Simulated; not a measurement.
# Band structure of MoTe₂

MoTe₂ in the hexagonal space group P6₃/mmc, with a = 3.518 Å and c = 13.974 Å. These bands were taken from an RPBE calculation by the program (a plane-wave cutoff of 420 eV and 12 × 12 × 2 k-points). Dots are the computed points. Zero is the top of the valence band.

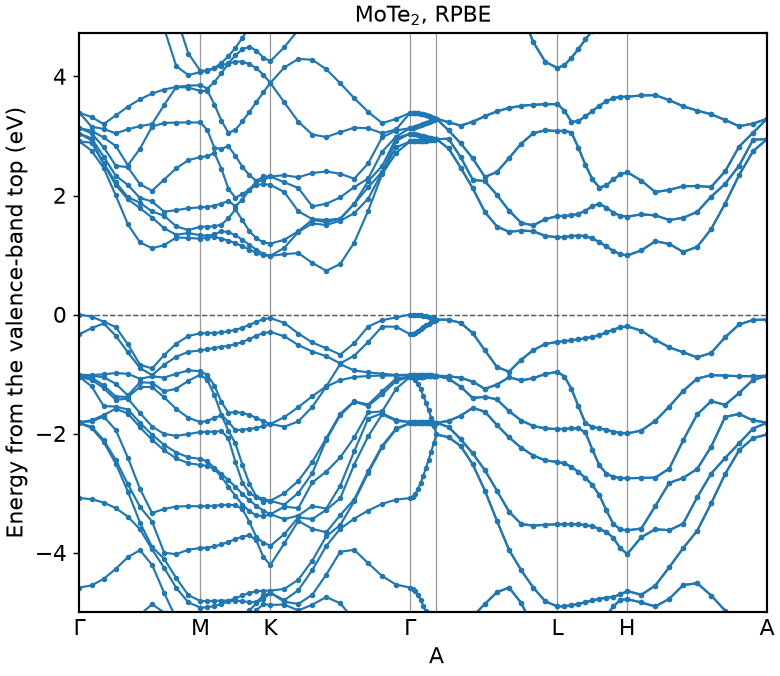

Along this path the valence-band top lies at Γ and the conduction-band bottom between K and Γ (about 40 % of the way from K). The gap between them is 0.73 eV and indirect; the smallest vertical gap is 1.04 eV, at K. The run leaves out spin–orbit coupling, which for Te splits and shifts bands noticeably.

The run (SCF, bands and DOS, RPBE, Te2Mo, 6 atoms, k-mesh 12×12×2, cutoff 420 eV, dense mesh 18×18×4) took 26 s on 4 threads of Arm Neoverse V2, shared host.
